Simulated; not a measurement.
Single-point calculation, with input and output: SiSbH4SeF

The run: single-point calculation of SiSbH4SeF, SMILES F[SiH2][SbH][SeH]. Method and program: RKS wB97/STO-3G.

The geometry comes from this level: PBE0-D4/def2-TZVP.

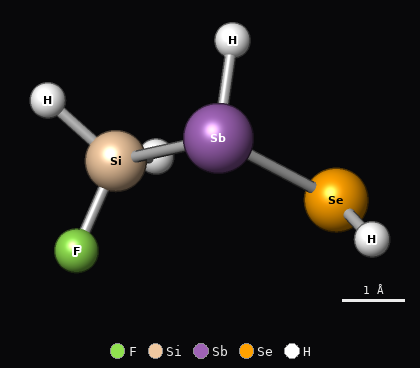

Figure 1. The structure (ball-and-stick view, seen at a tilt). Sticks mark near contacts. Bond lengths as drawn: F–Si 1.60 Å, H–Sb 1.71 Å, H–Se 1.47 Å, H–Si 1.48 to 1.49 Å, Sb–Se 2.57 Å and Sb–Si 2.57 Å.

## Input
```yaml
crystal:
  periodic: [false, false, false]
  atoms:
    - {symbol: F, position_ang: [-1.688574, 1.723326, -0.357231]}
    - {symbol: Si, position_ang: [-0.134321, 1.329320, -0.390147]}
    - {symbol: Sb, position_ang: [0.279637, -0.536697, 1.332525]}
    - {symbol: Se, position_ang: [-0.243017, -2.361160, -0.393033]}
    - {symbol: H, position_ang: [0.193554, 0.890376, -1.769724]}
    - {symbol: H, position_ang: [0.647669, 2.543736, -0.037789]}
    - {symbol: H, position_ang: [1.948441, -0.447318, 0.948153]}
    - {symbol: H, position_ang: [-0.911191, -3.198782, 0.611346]}
basis:
  gaussian: {orbitals: STO-3G}
hamiltonian: {xc: {name: wB97}}
scf: {lower_state_search: off}
```

Run as:
```bash
dft run in.yaml --threads 4 --pin off --events-out ev --progress --plain --max-ram 10444MiB
```

## The program's output
```
Functional definition: wB97
  name "wB97"
  cite "Chai & Head-Gordon, J. Chem. Phys. 128, 084106 (2008) doi:10.1063/1.2834918"
  cite "Becke, J. Chem. Phys. 107, 8554 (1997) doi:10.1063/1.475007"
  parameter omega = 0.4/bohr
  parameter cx1 = 1.13116
  parameter cx2 = -2.74915
  parameter cx3 = 12.0900
  parameter cx4 = -5.71642
  parameter css1 = -2.55352
  parameter css2 = 11.8926
  parameter css3 = -26.9452
  parameter css4 = 17.0927
  parameter cos1 = 3.99051
  parameter cos2 = -17.0066
  parameter cos3 = 1.07292
  parameter cos4 = 8.88211
  # The coefficients of nought are those of the uniform gas.
  exchange = spin_sum(e_x_unif_sr(omega)*poly(b97_u_x, 1, cx1, cx2, cx3, cx4)) + exact_x_lr(omega)
  correlation = spin_sum(e_c_pw_same_spin*poly(b97_u_same, 1, css1, css2, css3, css4))
      + integral(e_c_pw_opposite_spin*poly(b97_u_opposite, 1, cos1, cos2, cos3, cos4))
these checks for a lower state are left out or cut short: stability, starts, cluster_reference, orbital_swaps, neighbouring_geometries, increment
681 factors; integrals over basis functions are off by at most 3.4e-5 eV
212 factors; integrals over basis functions are off by at most 4.4e-6 eV
mean field evaluation 1: about -245329.9511 eV, gradient 2.1e1 eV
mean field evaluation 2: about -245331.6306 eV, gradient 1.1e1 eV
mean field evaluation 4: about -245332.0012 eV, gradient 2.6e-1 eV
mean field evaluation 8: about -245331.9347 eV, gradient 1.3e-3 eV
mean field -245331.93468065 eV, -9015.7823075558 hartree, gradient 3.1e-6 eV, S^2 0.000000; 0 other end points of the search recorded, 0 dependent functions left out
reference -245331.93467420 eV, -9015.7823073190 hartree; 56, 56 occupied and 7, 7 virtual orbitals, 681 factors
Total energy: -245331.93467420 eV, -9015.7823073190 hartree
Checks for a lower state left out: stability, starts, cluster_reference, orbital_swaps, neighbouring_geometries, increment
```

## Key numbers

```json
{"quantity": "outcome", "value": "converged"}
{"quantity": "total energy", "value": "−245331.9347 eV"}
{"quantity": "hardware", "value": "4 threads of AMD EPYC, 15 GiB of memory available, shared host"}
{"quantity": "peak memory", "value": "0.16 GiB"}
```

The run behind this (8 atoms in its input) needed 0.45 s on 4 threads of AMD EPYC 9R45. The machine was shared, so the time is rough. The program was a development build.
